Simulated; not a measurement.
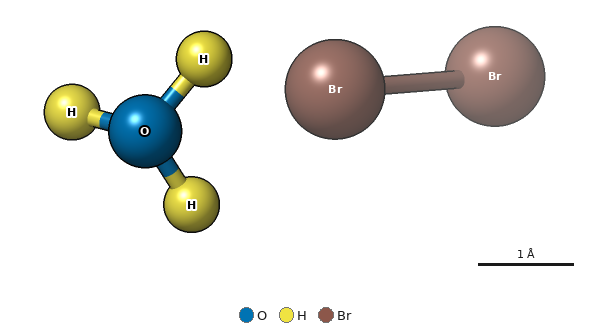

*The structure as given in the input (ball-and-stick view, seen at a tilt).*

Bond lengths as drawn: Br–Br 2.28 Å and H–O 0.98 Å.

Geometry relaxation of H$_{3}$Br$_{2}$O (charge +1)

- system: H$_{3}$Br$_{2}$O, charge +1
- method: RKS PBE-D4/def2-SVP

## Input
```yaml
crystal:
  periodic: [false, false, false]
  atoms:
    - {symbol: O, position_ang: [0.045000, -0.090700, -1.585000]}
    - {symbol: H, position_ang: [-0.866400, -0.452700, -1.611300]}
    - {symbol: H, position_ang: [0.615600, -0.677900, -1.042900]}
    - {symbol: H, position_ang: [0.041000, 0.788400, -1.150100]}
    - {symbol: Br, position_ang: [0.195300, 0.381900, 3.817600]}
    - {symbol: Br, position_ang: [-0.030500, 0.051000, 1.571800]}
basis:
  gaussian: {orbitals: def2-SVP}
total_charge: 1
hamiltonian: {xc: pbe, dispersion: d4}
relax: {f_tol: 0.03, max_steps: 250}
```

Run as:
```bash
dft run in.yaml --threads 4 --pin off --events-out ev --progress --plain --max-ram 9574MiB
```

## Output
```
Functional definition: PBE
  name "PBE"
  cite "Perdew, Burke & Ernzerhof, Phys. Rev. Lett. 77, 3865 (1996) doi:10.1103/PhysRevLett.77.3865"
  parent pbe
  parameter kappa = 0.804
  parameter beta = 0.06672455060314922
  exchange = pbe_x(kappa = kappa, mu = beta*pi^2/3)
  correlation = pbe_c(beta = beta)
1007 factors; their error is unknown
mean field evaluation 1: about -142130.8997 eV, gradient 6.4e1 eV
mean field evaluation 2: about -142119.3120 eV, gradient 1.0e2 eV
mean field evaluation 4: about -142137.7694 eV, gradient 4.5e0 eV
mean field evaluation 8: about -142137.7044 eV, gradient 1.0e-1 eV
mean field -142137.70439818 eV, -5223.4642922367 hartree, gradient 5.8e-5 eV, S^2 0.000000; 0 other end points of the search recorded, 0 dependent functions left out
the calculation of the forces begins
reference -142137.70442646 eV, -5223.4642932758 hartree; 40, 40 occupied and 53, 53 virtual orbitals, 1007 factors
relax step   1: F+E_penalty+E_count = -142137.78130695 eV  Δ(F+E_penalty+E_count) = +0.000e0 eV  max|allowed force component| = 7.703e-1 eV/Å  Δτ_max = 0.0000 Å  (25 SCF iters, accepted)
these checks for a lower state are left out or cut short: starts, cluster_reference, orbital_swaps, neighbouring_geometries, increment
1007 factors; their error is unknown
mean field evaluation 16: about -142137.6892 eV, gradient 7.3e0 eV
mean field -142137.73678735 eV, -5223.4654825169 hartree, gradient 2.3e-5 eV, S^2 0.000000; 0 other end points of the search recorded, 0 dependent functions left out
[... from here on the field's lines of each further geometry are left out, up to the last ...]
relax step   2: F+E_penalty+E_count = -142137.81720332 eV  Δ(F+E_penalty+E_count) = -3.590e-2 eV  max|allowed force component| = 3.460e-1 eV/Å  Δτ_max = 0.1949 Å  (28 SCF iters, accepted)
relax step   3: F+E_penalty+E_count = -142137.89506916 eV  Δ(F+E_penalty+E_count) = -7.787e-2 eV  max|allowed force component| = 4.684e-1 eV/Å  Δτ_max = 0.1949 Å  (28 SCF iters, accepted)
relax step   4: F+E_penalty+E_count = -142137.97743677 eV  Δ(F+E_penalty+E_count) = -8.237e-2 eV  max|allowed force component| = 5.438e-1 eV/Å  Δτ_max = 0.1950 Å  (28 SCF iters, accepted)
relax step   5: F+E_penalty+E_count = -142138.07973950 eV  Δ(F+E_penalty+E_count) = -1.023e-1 eV  max|allowed force component| = 5.504e-1 eV/Å  Δτ_max = 0.1952 Å  (30 SCF iters, accepted)
relax step   6: F+E_penalty+E_count = -142138.21223181 eV  Δ(F+E_penalty+E_count) = -1.325e-1 eV  max|allowed force component| = 2.831e-1 eV/Å  Δτ_max = 0.2000 Å  (29 SCF iters, accepted)
relax step   7: F+E_penalty+E_count = -142138.32524666 eV  Δ(F+E_penalty+E_count) = -1.130e-1 eV  max|allowed force component| = 2.477e-1 eV/Å  Δτ_max = 0.1999 Å  (32 SCF iters, accepted)
relax step   8: F+E_penalty+E_count = -142138.40519858 eV  Δ(F+E_penalty+E_count) = -7.995e-2 eV  max|allowed force component| = 4.013e-1 eV/Å  Δτ_max = 0.1910 Å  (28 SCF iters, accepted)
relax step   9: F+E_penalty+E_count = -142138.46322620 eV  Δ(F+E_penalty+E_count) = -5.803e-2 eV  max|allowed force component| = 4.112e-1 eV/Å  Δτ_max = 0.1920 Å  (32 SCF iters, accepted)
relax step  10: F+E_penalty+E_count = -142138.50406324 eV  Δ(F+E_penalty+E_count) = -4.084e-2 eV  max|allowed force component| = 1.257e-1 eV/Å  Δτ_max = 0.1994 Å  (28 SCF iters, accepted)
relax step  11: F+E_penalty+E_count = -142138.51232341 eV  Δ(F+E_penalty+E_count) = -8.260e-3 eV  max|allowed force component| = 9.572e-2 eV/Å  Δτ_max = 0.1336 Å  (28 SCF iters, accepted)
relax step  12: F+E_penalty+E_count = -142138.47605287 eV  Δ(F+E_penalty+E_count) = +3.627e-2 eV  max|allowed force component| = 1.205e0 eV/Å  Δτ_max = 0.1658 Å  (32 SCF iters, rejected (line search))
relax step  13: F+E_penalty+E_count = -142138.51444420 eV  Δ(F+E_penalty+E_count) = -2.121e-3 eV  max|allowed force component| = 5.406e-3 eV/Å  Δτ_max = 0.0829 Å  (28 SCF iters, accepted)
relax step  14: F+E_penalty+E_count = -142138.51356413 eV  Δ(F+E_penalty+E_count) = +8.801e-4 eV  max|allowed force component| = 2.588e-1 eV/Å  Δτ_max = 0.0977 Å  (28 SCF iters, rejected (line search))
relax step  15: F+E_penalty+E_count = -142138.51513565 eV  Δ(F+E_penalty+E_count) = -6.914e-4 eV  max|allowed force component| = 1.974e-2 eV/Å  Δτ_max = 0.0475 Å  (28 SCF iters, accepted)
relax step  16: F+E_penalty+E_count = -142138.51545387 eV  Δ(F+E_penalty+E_count) = -3.182e-4 eV  max|allowed force component| = 9.365e-2 eV/Å  Δτ_max = 0.0483 Å  (27 SCF iters, accepted)
relax step  17: F+E_penalty+E_count = -142138.51588309 eV  Δ(F+E_penalty+E_count) = -4.292e-4 eV  max|allowed force component| = 5.411e-2 eV/Å  Δτ_max = 0.0246 Å  (27 SCF iters, accepted)
relax step  18: F+E_penalty+E_count = -142138.51635664 eV  Δ(F+E_penalty+E_count) = -4.735e-4 eV  max|allowed force component| = 5.410e-2 eV/Å  Δτ_max = 0.0550 Å  (27 SCF iters, accepted)
relax step  19: F+E_penalty+E_count = -142138.51653469 eV  Δ(F+E_penalty+E_count) = -1.780e-4 eV  max|allowed force component| = 5.688e-2 eV/Å  Δτ_max = 0.0313 Å  (26 SCF iters, accepted)
relax step  20: F+E_penalty+E_count = -142138.51662623 eV  Δ(F+E_penalty+E_count) = -9.154e-5 eV  max|allowed force component| = 3.192e-2 eV/Å  Δτ_max = 0.0131 Å  (27 SCF iters, accepted)
the calculation of the forces begins
reference -142138.42723430 eV, -5223.4908559741 hartree; 40, 40 occupied and 53, 53 virtual orbitals, 1007 factors
relax step  21: F+E_penalty+E_count = -142138.51668161 eV  Δ(F+E_penalty+E_count) = -5.538e-5 eV  max|allowed force component| = 9.765e-3 eV/Å  Δτ_max = 0.0138 Å  (27 SCF iters, accepted)
1007 factors; their error is unknown
mean field evaluation 160: about -142074.1386 eV, gradient 1.6e2 eV
```

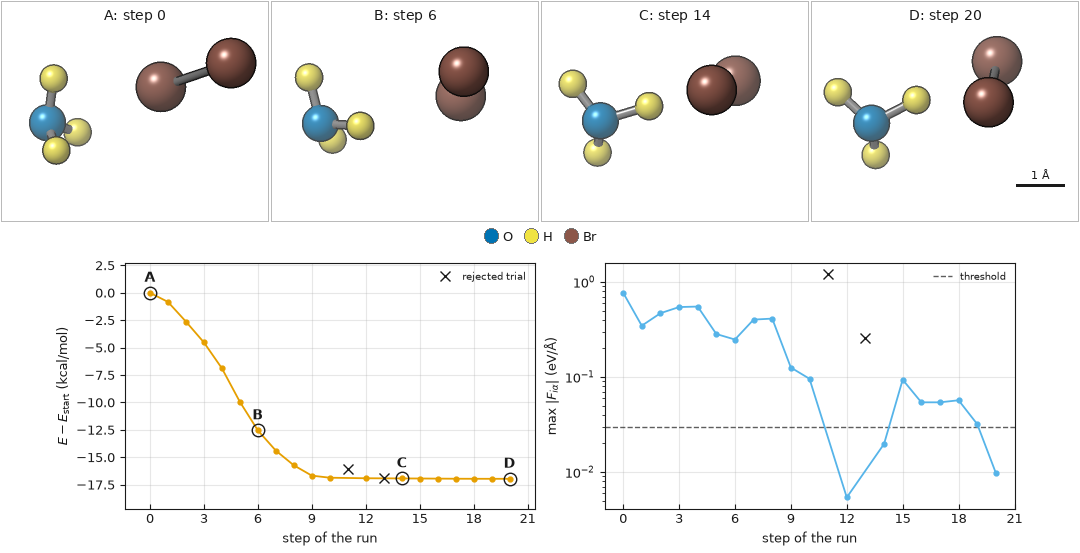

*Frames of the relaxation (ball-and-stick view, seen at a tilt) above the curves, on which the letters mark them (the first geometry is step 0 here and step 1 in the log).*

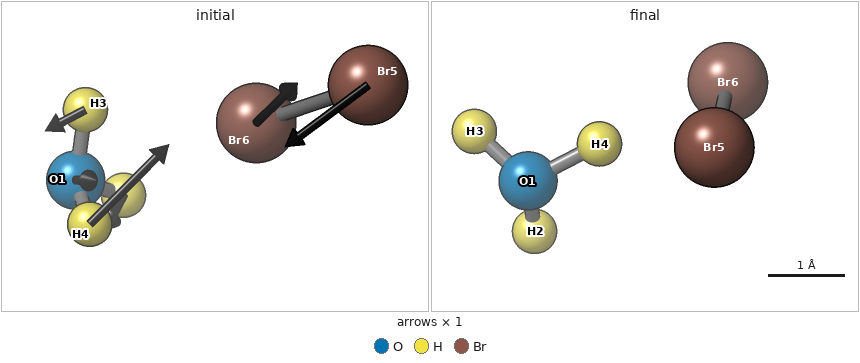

*Before (left) and after (right) the relaxation, at one scale (ball-and-stick view, seen at a tilt). The black arrows give the displacements, at true length.*

After 20 geometry steps the energy has fallen by 17.0 kcal/mol. The largest force component goes from 0.77 to 0.0098 eV/Å. The line search rejected the trial steps at points 11, 13 (counted from 0) and went back. H4 moves most after the best rigid fit: 1.49 Å. Largest moves by element: H 1.49 Å, Br 1.39 Å, O 0.57 Å. Among the contacts that change: O1–H4 0.981 → 1.079 Å, Br5–Br6 2.281 → 2.335 Å, O1–H2 0.981 → 0.987 Å. Among the angles that change: H3–O1–H4 107.1° → 111.8°. (Atoms are counted from 1 in the order of the input.)

```
mean field -142138.42720561 eV, -5223.4908549198 hartree, gradient 1.7e-5 eV, S^2 0.000000; 1 other end points of the search recorded, 0 dependent functions left out
the calculation of the forces begins
reference -142138.42723430 eV, -5223.4908559741 hartree; 40, 40 occupied and 53, 53 virtual orbitals, 1007 factors
Total energy: -142138.51671030 eV, -5223.4941441566 hartree
Atom 0 at     0.257757     0.009207    -1.058493 Å, force    -0.008842    -0.000093    -0.009765 eV/Å
Atom 1 at    -0.373348     0.408855    -1.704092 Å, force     0.009359    -0.003845     0.006205 eV/Å
Atom 2 at     0.661530    -0.803528    -1.446967 Å, force    -0.001472     0.003818     0.000941 eV/Å
Atom 3 at    -0.214497    -0.192452    -0.109699 Å, force     0.000974     0.000145     0.002123 eV/Å
Atom 4 at     0.614226     1.016747     2.634001 Å, force    -0.001173    -0.000570    -0.000370 eV/Å
Atom 5 at    -0.945668    -0.438829     1.685349 Å, force     0.001154     0.000544     0.000866 eV/Å
Dipole moment:     0.026967    -0.389542    -2.061466 e Å
```

## Trajectory as extended XYZ (Å, eV, eV/Å), 21 frames, from step=1 to step=21
```
6
Properties=species:S:1:pos:R:3:forces:R:3 step=1 energy=-142137.78131
O     0.0450   -0.0907   -1.5850    0.1509  -0.0528  -0.4975
H    -0.8664   -0.4527   -1.6113   -0.5293  -0.1947  -0.0767
H     0.6156   -0.6779   -1.0429    0.4740  -0.4972   0.3250
H     0.0410    0.7884   -1.1501   -0.0348   0.7703   0.2955
Br    0.1953    0.3819    3.8176    0.1452   0.1310   0.5851
Br   -0.0305    0.0510    1.5718   -0.2061  -0.1567  -0.6315
6
Properties=species:S:1:pos:R:3:forces:R:3 step=2 energy=-142137.81720
O     0.0552   -0.0603   -1.5044    0.0563  -0.1894  -0.3371
H    -0.8564   -0.4420   -1.5948   -0.0225   0.0469  -0.0480
H     0.6437   -0.7163   -1.0347    0.0340   0.0738  -0.0191
H     0.0271    0.7765   -0.9561    0.0176   0.0992   0.1455
Br    0.2293    0.4121    3.6817    0.0796   0.0645  -0.0873
Br   -0.0989    0.0300    1.4083   -0.1650  -0.0949   0.3460
6
Properties=species:S:1:pos:R:3:forces:R:3 step=3 energy=-142137.89507
O     0.0751   -0.0387   -1.5187    0.0844  -0.1623  -0.1314
H    -0.8332   -0.4231   -1.6467    0.0816   0.1011  -0.0419
H     0.6655   -0.7219   -1.0854   -0.0848   0.2040  -0.0613
H     0.0318    0.7619   -0.9093    0.0047  -0.1198   0.1212
Br    0.3162    0.4873    3.6858    0.0261   0.0100  -0.3549
Br   -0.2553   -0.0655    1.4745   -0.1120  -0.0330   0.4684
6
Properties=species:S:1:pos:R:3:forces:R:3 step=4 energy=-142137.97744
O     0.1013   -0.0118   -1.5224    0.0209  -0.0479   0.0423
H    -0.7961   -0.3942   -1.7264    0.1674   0.1480  -0.0063
H     0.6777   -0.7257   -1.1247   -0.0841   0.1700  -0.0618
H     0.0182    0.7223   -0.8287   -0.0349  -0.2724   0.0496
Br    0.4105    0.5637    3.6524   -0.0781  -0.0760  -0.5438
Br   -0.4116   -0.1544    1.5500    0.0088   0.0783   0.5200
6
Properties=species:S:1:pos:R:3:forces:R:3 step=5 energy=-142138.07974
O     0.1301    0.0282   -1.4948   -0.1867  -0.0659   0.3780
H    -0.7424   -0.3433   -1.8215    0.3777   0.2928   0.1367
H     0.6964   -0.7362   -1.1835   -0.1144   0.2583  -0.1232
H    -0.0233    0.6248   -0.6649   -0.0337  -0.5421  -0.2424
Br    0.5031    0.6409    3.5522   -0.1626  -0.1277  -0.5504
Br   -0.5638   -0.2144    1.6125    0.1198   0.1847   0.4014
6
Properties=species:S:1:pos:R:3:forces:R:3 step=6 energy=-142138.21223
O     0.1493    0.0596   -1.4415   -0.0314  -0.0859   0.1974
H    -0.7076   -0.2764   -1.8206    0.1665   0.1085   0.0009
H     0.7504   -0.7180   -1.2757   -0.0812   0.1630  -0.0955
H    -0.0399    0.4838   -0.5240   -0.0632  -0.2831   0.1258
Br    0.5664    0.6925    3.3922   -0.0446  -0.0296  -0.2328
Br   -0.7186   -0.2415    1.6696    0.0539   0.1271   0.0042
6
Properties=species:S:1:pos:R:3:forces:R:3 step=7 energy=-142138.32525
O     0.1584    0.0831   -1.3652    0.0331  -0.1368   0.1642
H    -0.6692   -0.2292   -1.8174    0.1245   0.0956  -0.0093
H     0.7956   -0.6800   -1.3135   -0.0843   0.1760  -0.0916
H    -0.0778    0.3443   -0.3859   -0.1143  -0.2477   0.1600
Br    0.6262    0.7118    3.2280   -0.0652  -0.0400  -0.1947
Br   -0.8332   -0.2300    1.6541    0.1063   0.1529  -0.0285
6
Properties=species:S:1:pos:R:3:forces:R:3 step=8 energy=-142138.40520
O     0.1547    0.0929   -1.2999   -0.0615  -0.4013  -0.1433
H    -0.6363   -0.1788   -1.8423    0.2543   0.1859   0.1115
H     0.8156   -0.6519   -1.3433   -0.1256   0.2846  -0.0352
H    -0.1418    0.1952   -0.2853    0.0020  -0.0993   0.1516
Br    0.6457    0.7242    3.1688   -0.0203  -0.0104  -0.1960
Br   -0.8379   -0.1815    1.6020   -0.0489   0.0405   0.1114
6
Properties=species:S:1:pos:R:3:forces:R:3 step=9 energy=-142138.46323
O     0.1725    0.0988   -1.2247   -0.0611  -0.4112   0.2611
H    -0.5913   -0.0866   -1.8330    0.1076   0.1695   0.1757
H     0.8423   -0.6174   -1.3834   -0.0273   0.2143   0.0342
H    -0.1514    0.0432   -0.1833   -0.0890   0.0027  -0.3108
Br    0.6953    0.7635    2.9875   -0.1260  -0.0740  -0.1782
Br   -0.9674   -0.2014    1.6369    0.1958   0.0987   0.0180
6
Properties=species:S:1:pos:R:3:forces:R:3 step=10 energy=-142138.50406
O     0.1806    0.0788   -1.1366   -0.1257   0.0097  -0.0404
H    -0.5293    0.0311   -1.8247    0.0783   0.0460   0.0675
H     0.8624   -0.6063   -1.3324    0.0595  -0.0376   0.0131
H    -0.2319   -0.0474   -0.1485   -0.0235  -0.0190  -0.0071
Br    0.7329    0.7939    2.7941   -0.0108  -0.0029  -0.0418
Br   -1.0146   -0.2500    1.6483    0.0222   0.0038   0.0087
6
Properties=species:S:1:pos:R:3:forces:R:3 step=11 energy=-142138.51232
O     0.1933    0.0663   -1.0912    0.0957  -0.0425   0.0909
H    -0.4748    0.1522   -1.8099   -0.0656   0.0173  -0.0601
H     0.8377   -0.6463   -1.3206   -0.0239   0.0210   0.0073
H    -0.2665   -0.1068   -0.1298   -0.0106   0.0073  -0.0235
Br    0.7292    0.8484    2.6853    0.0128   0.0139  -0.0033
Br   -1.0189   -0.3138    1.6663   -0.0085  -0.0169  -0.0113
6
Properties=species:S:1:pos:R:3:forces:R:3 step=12 energy=-142138.47605 accepted=F
O     0.2195    0.0443   -1.0369   -0.9871   0.4327  -0.9983
H    -0.4201    0.3082   -1.7972    1.0024  -0.4821   1.2051
H     0.7954   -0.7071   -1.3150   -0.0415  -0.0036  -0.0771
H    -0.2917   -0.1708   -0.1043    0.0241   0.0496  -0.1464
Br    0.7137    0.9217    2.5671   -0.1107  -0.0769  -0.0339
Br   -1.0169   -0.3964    1.6864    0.1128   0.0803   0.0506
6
Properties=species:S:1:pos:R:3:forces:R:3 step=13 energy=-142138.51444
O     0.2102    0.0558   -1.0728    0.0022   0.0014   0.0054
H    -0.4483    0.2276   -1.7878    0.0045   0.0033   0.0018
H     0.8022   -0.6886   -1.3366   -0.0054  -0.0035  -0.0047
H    -0.2658   -0.1307   -0.1229   -0.0001  -0.0012  -0.0034
Br    0.7087    0.8916    2.6483   -0.0027   0.0033  -0.0026
Br   -1.0069   -0.3557    1.6718    0.0014  -0.0032   0.0036
6
Properties=species:S:1:pos:R:3:forces:R:3 step=14 energy=-142138.51356 accepted=F
O     0.2301    0.0411   -1.0568   -0.0856  -0.0935  -0.2588
H    -0.4183    0.3159   -1.7589    0.2224  -0.1094   0.2185
H     0.7564   -0.7405   -1.3683   -0.1409   0.1891   0.0406
H    -0.2578   -0.1624   -0.1165    0.0090   0.0147  -0.0067
Br    0.6787    0.9450    2.6208   -0.0439  -0.0311  -0.0200
Br   -0.9891   -0.3991    1.6798    0.0391   0.0302   0.0264
6
Properties=species:S:1:pos:R:3:forces:R:3 step=15 energy=-142138.51514
O     0.2204    0.0494   -1.0653   -0.0024  -0.0173  -0.0088
H    -0.4326    0.2697   -1.7727    0.0197  -0.0052   0.0143
H     0.7778   -0.7141   -1.3510   -0.0182   0.0181  -0.0057
H    -0.2610   -0.1439   -0.1197    0.0005   0.0018  -0.0010
Br    0.6936    0.9174    2.6328   -0.0110  -0.0034  -0.0025
Br   -0.9982   -0.3785    1.6759    0.0114   0.0060   0.0038
6
Properties=species:S:1:pos:R:3:forces:R:3 step=16 energy=-142138.51545
O     0.2310    0.0399   -1.0613   -0.0345  -0.0438  -0.0936
H    -0.4181    0.3131   -1.7568    0.0865  -0.0404   0.0805
H     0.7492   -0.7420   -1.3744   -0.0492   0.0703   0.0028
H    -0.2519   -0.1607   -0.1182    0.0017   0.0160   0.0078
Br    0.6738    0.9464    2.6322   -0.0215  -0.0136  -0.0111
Br   -0.9841   -0.3967    1.6787    0.0169   0.0115   0.0137
6
Properties=species:S:1:pos:R:3:forces:R:3 step=17 energy=-142138.51588
O     0.2370    0.0351   -1.0614   -0.0172  -0.0336  -0.0484
H    -0.4131    0.3290   -1.7461    0.0541  -0.0261   0.0504
H     0.7333   -0.7547   -1.3883   -0.0334   0.0510   0.0033
H    -0.2397   -0.1625   -0.1143   -0.0093   0.0042  -0.0062
Br    0.6623    0.9579    2.6305   -0.0120  -0.0058  -0.0008
Br   -0.9798   -0.4049    1.6797    0.0178   0.0104   0.0017
6
Properties=species:S:1:pos:R:3:forces:R:3 step=18 energy=-142138.51636
O     0.2464    0.0217   -1.0652    0.0063  -0.0473  -0.0382
H    -0.3989    0.3637   -1.7302    0.0229  -0.0085   0.0147
H     0.6992   -0.7813   -1.4222   -0.0317   0.0541   0.0193
H    -0.2256   -0.1757   -0.1156    0.0063   0.0055   0.0084
Br    0.6371    0.9868    2.6522   -0.0062  -0.0044  -0.0091
Br   -0.9582   -0.4152    1.6810    0.0025   0.0006   0.0050
6
Properties=species:S:1:pos:R:3:forces:R:3 step=19 energy=-142138.51654
O     0.2532    0.0150   -1.0615    0.0003  -0.0407  -0.0506
H    -0.3866    0.3883   -1.7152    0.0291  -0.0134   0.0219
H     0.6791   -0.7943   -1.4369   -0.0318   0.0569   0.0267
H    -0.2179   -0.1842   -0.1116    0.0027  -0.0021   0.0021
Br    0.6244    1.0030    2.6423   -0.0034  -0.0021  -0.0033
Br   -0.9522   -0.4278    1.6830    0.0031   0.0014   0.0032
6
Properties=species:S:1:pos:R:3:forces:R:3 step=20 energy=-142138.51663
O     0.2555    0.0125   -1.0594   -0.0096  -0.0180  -0.0319
H    -0.3803    0.3982   -1.7095    0.0228  -0.0107   0.0176
H     0.6714   -0.7981   -1.4412   -0.0159   0.0296   0.0140
H    -0.2166   -0.1885   -0.1104    0.0017  -0.0011   0.0008
Br    0.6201    1.0092    2.6361   -0.0022  -0.0010  -0.0008
Br   -0.9502   -0.4333    1.6844    0.0032   0.0012   0.0004
6
Properties=species:S:1:pos:R:3:forces:R:3 step=21 energy=-142138.51668
O     0.2578    0.0092   -1.0585   -0.0088  -0.0001  -0.0098
H    -0.3733    0.4089   -1.7041    0.0094  -0.0038   0.0062
H     0.6615   -0.8035   -1.4470   -0.0015   0.0038   0.0009
H    -0.2145   -0.1925   -0.1097    0.0010   0.0001   0.0021
Br    0.6142    1.0167    2.6340   -0.0012  -0.0006  -0.0004
Br   -0.9457   -0.4388    1.6853    0.0012   0.0005   0.0009
```

## Summary

```tsv
quantity	value
outcome	converged
total energy	−142138.5167 eV
mean-field energy	−142138.4272 eV
dispersion energy	−0.0895 eV
SCF solution under orbital rotations	stable
largest force (length of the vector) at the end	0.013 eV/Å
hardware	4 threads of AMD EPYC, 31 GiB of memory available, shared host
wall time	6 s (CPU time 20 s)
peak memory	0.16 GiB
```
